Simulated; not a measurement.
# NaHg2: a Na atom hops into a vacancy

Aim: the barrier for Na17 to jump 3.19 Å into the empty Na site beside it, in a 2×2×2 supercell of NaHg2 with one Na atom removed. The band relaxes its own ends first.

All numbers below are computed with an electronic-structure code (DFT PBE, plane waves, PAW, scalar-relativistic, no spin polarisation).

**1. The starting structure**

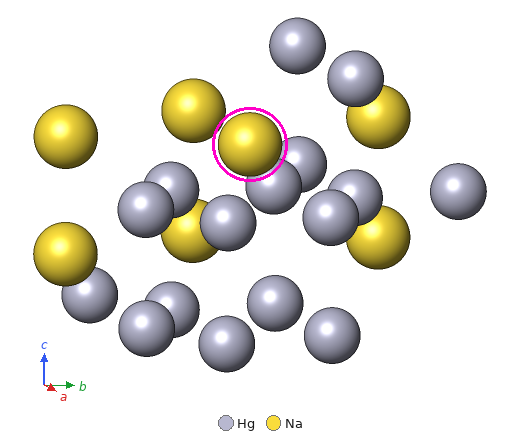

Start, viewed slightly off an axis; mercury light grey, sodium yellow. Each atom of the cell is drawn once, at one copy chosen for all pictures, so bonds across the cell's faces may be missing. Ringed: Na17.

The empty site lies at (2.49, 4.32, -0.02) Å, and Na17 starts at (2.48, 4.27, 3.17) Å. All atoms were shaken by about 0.02 Å to break the symmetry.

As a file:

```xyz
23
Lattice="4.9853 8.6348 0.0000 -4.9853 8.6348 0.0000 0.0000 0.0000 6.4047" Properties=species:S:1:pos:R:3 pbc="T T T"
Hg    0.0251    2.8597    1.5395
Hg    0.0265    5.7490    1.5914
Na    0.0360   -0.0218   -0.0105
Hg   -0.0290    2.8612    4.8043
Hg    0.0004    5.7639    4.7696
Na   -0.0006   -0.0249    3.1915
Hg   -2.4514    7.1789    1.5996
Hg   -2.4826   10.1029    1.6007
Na   -2.4847    4.2801    0.0081
Hg   -2.4797    7.2076    4.8365
Hg   -2.4945   10.1089    4.8030
Na   -2.4922    4.2853    3.2286
Hg    2.5126    7.1904    1.5798
Hg    2.4852   10.0648    1.5953
Hg    2.4797    7.2088    4.8306
Hg    2.5260   10.0613    4.7702
Na    2.4778    4.2713    3.1658
Hg    0.0129   11.5055    1.5914
Hg   -0.0214   14.4103    1.5931
Na    0.0060    8.6270    0.0386
Hg   -0.0059   11.5181    4.8160
Hg    0.0582   14.4373    4.7768
Na   -0.0200    8.6166    3.1748
```

**2. Relaxing the ends and the band**

crystal.atoms is the first end and neb.final_atoms the second, which differs in Na17 alone.

input.yaml reads:

```yaml
crystal:
  lattice:
    - [4.985318, 8.634822, 0.0]
    - [-4.985318, 8.634822, 0.0]
    - [0.0, 0.0, 6.404682]
  atoms:
    - { symbol: Hg, position: [0.16810984, 0.16307033, 0.24037811] }
    - { symbol: Hg, position: [0.33554713, 0.33023998, 0.24848137] }
    - { symbol: Na, position: [0.00234881, -0.00486933, -0.00163458] }
    - { symbol: Hg, position: [0.16276804, 0.16858461, 0.75012986] }
    - { symbol: Hg, position: [0.33379701, 0.33372498, 0.74471127] }
    - { symbol: Na, position: [-0.00150616, -0.00137697, 0.4983079] }
    - { symbol: Hg, position: [0.16982895, 0.66156165, 0.24975273] }
    - { symbol: Hg, position: [0.33601913, 0.83399355, 0.24992362] }
    - { symbol: Na, position: [-0.00136483, 0.49703876, 0.00127204] }
    - { symbol: Hg, position: [0.16865588, 0.66605718, 0.75515131] }
    - { symbol: Hg, position: [0.33517197, 0.83553665, 0.74991747] }
    - { symbol: Na, position: [-0.00181552, 0.4980999, 0.5040966] }
    - { symbol: Hg, position: [0.66835922, 0.16435746, 0.24666271] }
    - { symbol: Hg, position: [0.83204898, 0.33355373, 0.24908051] }
    - { symbol: Hg, position: [0.66612407, 0.1687254, 0.75422937] }
    - { symbol: Hg, position: [0.83593771, 0.32925865, 0.7448018] }
    - { symbol: Na, position: [0.49584085, -0.00118029, 0.49429109] }
    - { symbol: Hg, position: [0.66752275, 0.66492532, 0.24847435] }
    - { symbol: Hg, position: [0.83228841, 0.83657419, 0.24873758] }
    - { symbol: Na, position: [0.50014238, 0.49894621, 0.00602701] }
    - { symbol: Hg, position: [0.66636499, 0.66754509, 0.75194795] }
    - { symbol: Hg, position: [0.84183636, 0.83015285, 0.74583122] }
    - { symbol: Na, position: [0.49693453, 0.50095, 0.49569614] }
kpoints:
  mp_grid: { grid: [2, 2, 2] }
magnetization:
  spin_polarized: false
scf:
  occupations: { method: cold, width: 0.15 }
hamiltonian:
  pseudopotentials: { kind: paw }
  xc: pbe
basis:
  ecutwfc: 420
neb:
  images: 3
  relax_end_points: true
  climbing: true
  f_tol: 0.1
  max_iterations: 40
  order_check: false
  final_atoms:
    - { symbol: Hg, position: [0.16810984, 0.16307033, 0.24037811] }
    - { symbol: Hg, position: [0.33554713, 0.33023998, 0.24848137] }
    - { symbol: Na, position: [0.00234881, -0.00486933, -0.00163458] }
    - { symbol: Hg, position: [0.16276804, 0.16858461, 0.75012986] }
    - { symbol: Hg, position: [0.33379701, 0.33372498, 0.74471127] }
    - { symbol: Na, position: [-0.00150616, -0.00137697, 0.4983079] }
    - { symbol: Hg, position: [0.16982895, 0.66156165, 0.24975273] }
    - { symbol: Hg, position: [0.33601913, 0.83399355, 0.24992362] }
    - { symbol: Na, position: [-0.00136483, 0.49703876, 0.00127204] }
    - { symbol: Hg, position: [0.16865588, 0.66605718, 0.75515131] }
    - { symbol: Hg, position: [0.33517197, 0.83553665, 0.74991747] }
    - { symbol: Na, position: [-0.00181552, 0.4980999, 0.5040966] }
    - { symbol: Hg, position: [0.66835922, 0.16435746, 0.24666271] }
    - { symbol: Hg, position: [0.83204898, 0.33355373, 0.24908051] }
    - { symbol: Hg, position: [0.66612407, 0.1687254, 0.75422937] }
    - { symbol: Hg, position: [0.83593771, 0.32925865, 0.7448018] }
    - { symbol: Na, position: [0.4996877, 0.00119007, -0.00311689] }
    - { symbol: Hg, position: [0.66752275, 0.66492532, 0.24847435] }
    - { symbol: Hg, position: [0.83228841, 0.83657419, 0.24873758] }
    - { symbol: Na, position: [0.50014238, 0.49894621, 0.00602701] }
    - { symbol: Hg, position: [0.66636499, 0.66754509, 0.75194795] }
    - { symbol: Hg, position: [0.84183636, 0.83015285, 0.74583122] }
    - { symbol: Na, position: [0.49693453, 0.50095, 0.49569614] }
```

On the command line:

```console
> dft run input.yaml --threads 4 --pin off --max-ram 8192MiB --backend cpu --events-out ev --progress --plain --runs-dir out
```

Output, cut to the lines that bear on the results:

```text
Warning: neb: disabling space-group detection — the band's intermediate images generally break the endpoint symmetry, so no spatial operation reduces the k-mesh or symmetrises the density, except that a semilocal band can use its path's symmetry ahead of convergence; time reversal is [...]
Warning: RAYON_NUM_THREADS=4 ignored (pool sized by the plan → 4); use --threads N
[...]
Pseudopotentials: kind: paw
Pseudopotential: Hg, paw, valence charge 20, recommended cutoff 420 eV (normal), Hg.paw
Pseudopotential: Na, paw, valence charge 9, recommended cutoff 420 eV (normal), Na.paw
Functional definition: PBE
[...]
parallel-image band execution: 3 concurrent image workers
NEB image 0
Crystal: 23 atoms, lattice volume = 551.409 Å³
Basis set: ecut = 420 eV, 10713 PW (Γ), exchange–correlation on 144×144×90 points (8 copies of the dense FFT grid, shifted against one another)
Bands: 230, of which v1, the nominal top of the filled ones, is band 192 counted from 1 (191 counted from 0)
Symmetry: 1 space group operations
k-points: 8
[...]
SCF iter   1: F=—  HF=-231425.380606 eV  |F-HF|=—  |Δ(HF+E_count)|=         —  Δρ=3.35e-3  dr2=1.25e-1  ethr=1.77e-3  ⟨swp⟩=5.2  Hψ=5986  notcnv=0  defer=33
[...]
NSCF: frozen V_eff on 8 k-points
NEB image 4
[...]
NSCF: frozen V_eff on 8 k-points
NEB end point (image 0): max|allowed force component| = 3.551e-1 eV/Å (the criterion of neb.relax_end_points is 2.000e-2)
NEB end point (image 4): max|allowed force component| = 3.449e-1 eV/Å (the criterion of neb.relax_end_points is 2.000e-2)
NEB image 0, for its relaxation
[...]
NEB image 0, for its relaxation
[...]
NEB image 0, for its relaxation
[...]
SCF iter   5: F=—  HF=-231425.467244 eV  |F-HF|=—  |Δ(HF+E_count)|=   1.26e-4  S|Δr|=    0.00e0  Δρ=5.99e-5  dr2=1.91e-5  ethr=1.97e-7  ⟨swp⟩=2.0  Hψ=2396  notcnv=0  defer=241
```

**3. The output, continued**

The log, continued, cut to the lines that bear on the results:

```text
SCF iter   6: F=—  HF=-231425.466794 eV  |F-HF|=—  |Δ(HF+E_count)|=   4.50e-4  S|Δr|=    0.00e0  Δρ=2.06e-5  dr2=4.13e-6  ethr=4.98e-9  ⟨swp⟩=2.0  Hψ=2904  notcnv=0  defer=240
[...]
NEB image 0, for its relaxation
[...]
NEB image 0, for its relaxation
[...]
NEB image 0, for its relaxation
[...]
NEB image 0
[...]
NSCF: frozen V_eff on 8 k-points
NEB end point (image 0): relaxed in 38 SCF iterations, 0.223200 eV lower, largest move of an atom 0.484 Å; not tested for a saddle point
NEB image 4, for its relaxation
[...]
NEB image 4, for its relaxation
[...]
NEB image 4, for its relaxation
[...]
NEB image 4, for its relaxation
[...]
NEB image 4, for its relaxation
[...]
NEB image 4, for its relaxation
[...]
NEB image 4, for its relaxation
SCF iter   1: F=—  HF=-231425.579130 eV  |F-HF|=—  |Δ(HF+E_count)|=         —  Δρ=1.51e-3  dr2=1.42e-2  ethr=4.42e-5  ⟨swp⟩=6.5  Hψ=4704  notcnv=0  defer=61
```

**4. More of the same log**

Output, continued, cut to the lines that bear on the results:

```text
[...]
SCF iter   2: F=—  HF=-231425.578435 eV  |F-HF|=—  |Δ(HF+E_count)|=   6.95e-4  S|Δr|=    0.00e0  Δρ=1.13e-3  dr2=1.07e-2  ethr=3.71e-6  ⟨swp⟩=2.0  Hψ=3333  notcnv=0  defer=61
[...]
NEB image 4
[...]
NSCF: frozen V_eff on 8 k-points
NEB end point (image 4): relaxed in 45 SCF iterations, 0.239513 eV lower, largest move of an atom 0.519 Å; not tested for a saddle point
NEB image 1
[...]
NEB image 2
[...]
NEB image 3
[...]
SCF iter   7: F=-231425.301503 eV  HF=-231425.301503 eV  |F-HF|=1.96e-8  |Δ(HF+E_count)|=   5.65e-8  S|Δr|=    0.00e0  Δρ=2.98e-6  dr2=3.07e-8  ethr=2.61e-11  ⟨swp⟩=4.0  Hψ=5740  notcnv=0
[...]
NEB iter   1: max|band force component| = 5.099e-1 eV/Å  barrier→ = 0.5660 eV  barrier← = 0.5670 eV  Δτ_max = 0.1104 Å  (39 SCF iters)
[...]
    - { symbol: Hg, position: [0.6678495884632476, 0.16555850197756394, 0.32448924806554663] }
    - { symbol: Hg, position: [0.833972361997749, 0.3283812354128681, 0.2598611221837865] }
    - { symbol: Hg, position: [0.6612103934170308, 0.15846900806429615, 0.8241196030282896] }
    - { symbol: Hg, position: [0.8334666701945008, 0.32914234414785204, 0.7590183086887998] }
    - { symbol: Na, position: [0.5005583084726327, -0.0010207039190315292, 0.24664077726649553] }
    - { symbol: Hg, position: [0.6702265403586168, 0.6584119706344412, 0.2205052751461586] }
    - { symbol: Hg, position: [0.8385325573147712, 0.8303768263178332, 0.19249987725377593] }
    - { symbol: Na, position: [0.5005532055246028, 0.49894915567213033, 0.011431694629078122] }
    - { symbol: Hg, position: [0.6632340097044311, 0.6716062094866893, 0.7204457380733152] }
    - { symbol: Hg, position: [0.8254254034518943, 0.8385017693617046, 0.6931672557939859] }
    - { symbol: Na, position: [0.5005251871544807, 0.49895662398998986, 0.5177222584751899] }
```

It took 7.1 min on 4 threads of Arm Neoverse V1, shared host; peak memory 4.1 GiB.

**5. Images and barrier**

Images 0 and 4 are the ends. Energies count from image 0; the path length is the program's own measure over all atoms.

| image | path (Å) | energy (eV) | Na17 x y z (Å) | band force (eV/Å) |
| --- | --- | --- | --- | --- |
| 0 | 0.000 | 0.0000 | 2.50 4.31 3.17 | - |
| 1 | 0.817 | 0.2100 | 2.50 4.31 2.39 | 0.016 |
| 2* | 1.634 | 0.4293 | 2.50 4.31 1.58 | 0.031 |
| 3 | 2.456 | 0.2077 | 2.50 4.31 0.77 | 0.026 |
| 4 | 3.279 | -0.0010 | 2.50 4.31 -0.02 | - |

The star marks the climbing image.

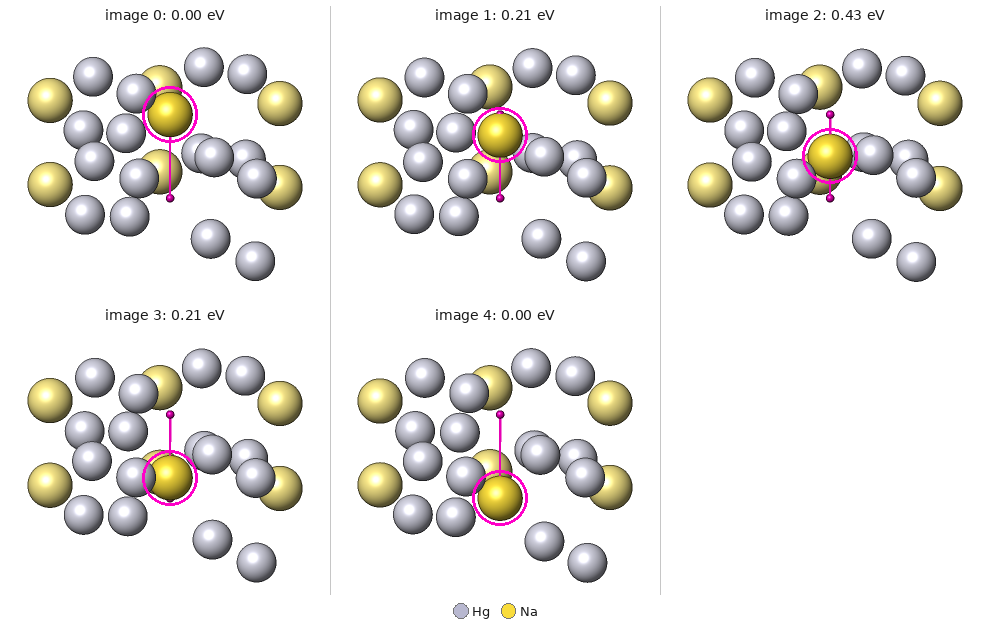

Snapshots along the band, viewed from a free direction. Ringed: Na17. The magenta line is the track of the ringed atom over the whole band, with dots at its ends. Each atom of the cell is drawn once, at one copy chosen for all pictures, so bonds across the cell's faces may be missing; the others are paled.

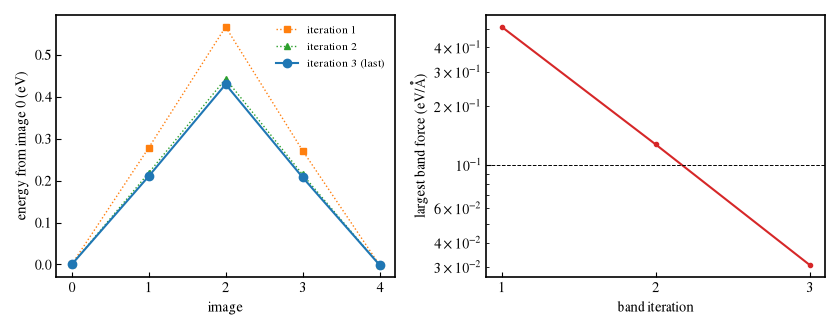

Left: energy of each image for early iterations and the last one (lines only join the points; early values far above the last band run off the scale). Right: the largest band force by iteration, with the threshold dashed.

The top of the band by iteration:

```csv
iteration,highest image above image 0 (eV),largest band force (eV/Å)
1,0.5660,0.510
2,0.4425,0.127
3,0.4293,0.031
```

The band as a trajectory file:

```xyz
23
Lattice="4.985 8.635 0.000 -4.985 8.635 0.000 0.000 0.000 6.405" Properties=species:S:1:pos:R:3 pbc="T T T" image=0 dE=0.0000
Hg    0.136    2.915    1.213
Hg    0.062    5.772    1.428
Na    0.005   -0.006    0.040
Hg   -0.030    2.855    4.473
Hg   -0.026    5.735    4.663
Na    0.005   -0.005    3.243
Hg   -2.535    7.128    1.654
Hg   -2.488   10.024    2.002
Na   -2.485    4.314   -0.144
Hg   -2.479    7.317    4.874
Hg   -2.488   10.261    5.262
Na   -2.486    4.316    3.051
Hg    2.502    7.234    1.998
Hg    2.550   10.130    1.653
Hg    2.504    7.000    5.260
Hg    2.497    9.945    4.871
Na    2.501    4.313    3.172
Hg   -0.048   11.486    1.427
Hg   -0.121   14.344    1.218
Na    0.009    8.627    0.095
Hg    0.043   11.526    4.664
Hg    0.047   14.406    4.476
Na    0.008    8.626    3.301
23
Lattice="4.985 8.635 0.000 -4.985 8.635 0.000 0.000 0.000 6.405" Properties=species:S:1:pos:R:3 pbc="T T T" image=1 dE=0.2100
Hg    0.044    2.874    1.214
Hg    0.004    5.780    1.397
Na    0.007   -0.005    0.038
Hg    0.051    2.884    4.454
Hg    0.039    5.734    4.627
Na    0.007   -0.005    3.271
Hg   -2.516    7.169    1.676
Hg   -2.487   10.023    2.027
Na   -2.485    4.313   -0.161
Hg   -2.493    7.244    4.878
Hg   -2.491   10.208    5.272
Na   -2.485    4.314    3.070
Hg    2.502    7.238    2.025
Hg    2.532   10.092    1.677
Hg    2.507    7.054    5.270
Hg    2.508   10.018    4.877
Na    2.501    4.313    2.389
Hg    0.012   11.480    1.397
Hg   -0.028   14.386    1.215
Na    0.008    8.630    0.084
Hg   -0.023   11.526    4.626
Hg   -0.035   14.376    4.455
Na    0.008    8.630    3.319
23
Lattice="4.985 8.635 0.000 -4.985 8.635 0.000 0.000 0.000 6.405" Properties=species:S:1:pos:R:3 pbc="T T T" image=2 dE=0.4293
Hg   -0.025    2.851    1.232
Hg   -0.043    5.789    1.413
Na    0.008   -0.004    0.024
Hg    0.081    2.894    4.439
Hg    0.058    5.736    4.615
Na    0.007   -0.004    3.267
Hg   -2.505    7.225    1.664
Hg   -2.488   10.066    2.079
Na   -2.485    4.314   -0.184
Hg   -2.498    7.223    4.862
Hg   -2.490   10.184    5.279
Na   -2.485    4.314    3.062
Hg    2.504    7.196    2.078
Hg    2.521   10.037    1.664
Hg    2.506    7.078    5.278
Hg    2.514   10.039    4.861
Na    2.501    4.313    1.580
Hg    0.059   11.473    1.412
Hg    0.041   14.411    1.233
Na    0.008    8.631    0.073
Hg   -0.042   11.526    4.614
Hg   -0.065   14.368    4.440
Na    0.008    8.630    3.316
23
Lattice="4.985 8.635 0.000 -4.985 8.635 0.000 0.000 0.000 6.405" Properties=species:S:1:pos:R:3 pbc="T T T" image=3 dE=0.2077
Hg   -0.046    2.850    1.283
Hg   -0.046    5.774    1.443
Na    0.008   -0.003    0.018
Hg    0.096    2.898    4.448
Hg    0.068    5.741    4.613
Na    0.008   -0.003    3.249
Hg   -2.491    7.278    1.647
Hg   -2.491   10.158    2.089
Na   -2.485    4.314   -0.183
Hg   -2.502    7.198    4.844
Hg   -2.489   10.137    5.252
Na   -2.485    4.314    3.057
Hg    2.507    7.105    2.089
Hg    2.507    9.985    1.647
Hg    2.505    7.127    5.252
Hg    2.518   10.065    4.843
Na    2.501    4.314    0.766
Hg    0.062   11.489    1.443
Hg    0.062   14.413    1.283
Na    0.008    8.631    0.065
Hg   -0.052   11.522    4.613
Hg   -0.080   14.365    4.448
Na    0.008    8.631    3.295
23
Lattice="4.985 8.635 0.000 -4.985 8.635 0.000 0.000 0.000 6.405" Properties=species:S:1:pos:R:3 pbc="T T T" image=4 dE=-0.0010
Hg   -0.040    2.865    1.313
Hg   -0.029    5.747    1.437
Na    0.008   -0.002    0.043
Hg    0.127    2.900    4.465
Hg    0.079    5.762    4.603
Na    0.008   -0.003    3.244
Hg   -2.480    7.325    1.660
Hg   -2.493   10.272    2.057
Na   -2.484    4.315   -0.146
Hg   -2.516    7.124    4.846
Hg   -2.484   10.018    5.200
Na   -2.485    4.315    3.067
Hg    2.509    6.992    2.059
Hg    2.496    9.939    1.660
Hg    2.500    7.246    5.202
Hg    2.532   10.140    4.846
Na    2.501    4.314   -0.019
Hg    0.046   11.517    1.437
Hg    0.056   14.400    1.311
Na    0.008    8.632    0.079
Hg   -0.063   11.502    4.603
Hg   -0.111   14.364    4.464
Na    0.008    8.632    3.277
```

**6. Results**

```
                    quantity                                                                   value
      relaxation of the ends  0.223 eV lower, moves up to 0.48 Å; 0.240 eV lower, moves up to 0.52 Å
            barrier forwards                                                                 0.43 eV
           barrier backwards                                                                 0.43 eV
second end relative to first                                                               -0.001 eV
               highest image                                                   2 of 0 to 4, climbing
             band iterations                                                                       3
```

The top lies 0.43 eV above the first end, or 17 kT at room temperature, which at an assumed attempt frequency of 10^13 s⁻¹ means a rate near 10^6 s⁻¹. The ends differ by 1 meV at most. The input switches the test of curvatures off, so the top was not shown to be a first-order saddle. The top still moved by 13 meV in the last iteration, which bounds the digits to trust. The cell of 23 atoms is small, so the barrier is not converged with size. The k-mesh is coarse for this cell.
